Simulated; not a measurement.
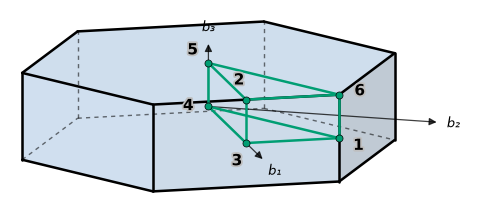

For Pm, the input geometry of an electronic-structure calculation (not necessarily at equilibrium): the first Brillouin zone of a primitive hexagonal lattice (hP; extended symbol hP2) is drawn with its special points numbered. The drawing is computed from the coordinates (standard cell, symmetry found to 0.002 Å).

a = 3.640 Å, b = 3.640 Å, c = 11.711 Å, α = 90.00°, β = 90.00°, γ = 120.00°.

Labels and path follow the convention of Hinuma et al. (2017), as computed by seekpath; the arrows show the directions of the reciprocal primitive vectors b₁, b₂, b₃, in which coordinates are given.

Give the label and coordinates of each numbered point.

Answer.
| no. | label | coordinates |
| --- | --- | --- |
| 1 | K | (1/3, 1/3, 0) |
| 2 | L | (1/2, 0, 1/2) |
| 3 | M | (1/2, 0, 0) |
| 4 | Γ | (0, 0, 0) |
| 5 | A | (0, 0, 1/2) |
| 6 | H | (1/3, 1/3, 1/2) |

Timing: the PBE+U single point behind this (4 atoms in its input) took 49 s of wall time on 4 threads (processor not recorded). The program was a development build.
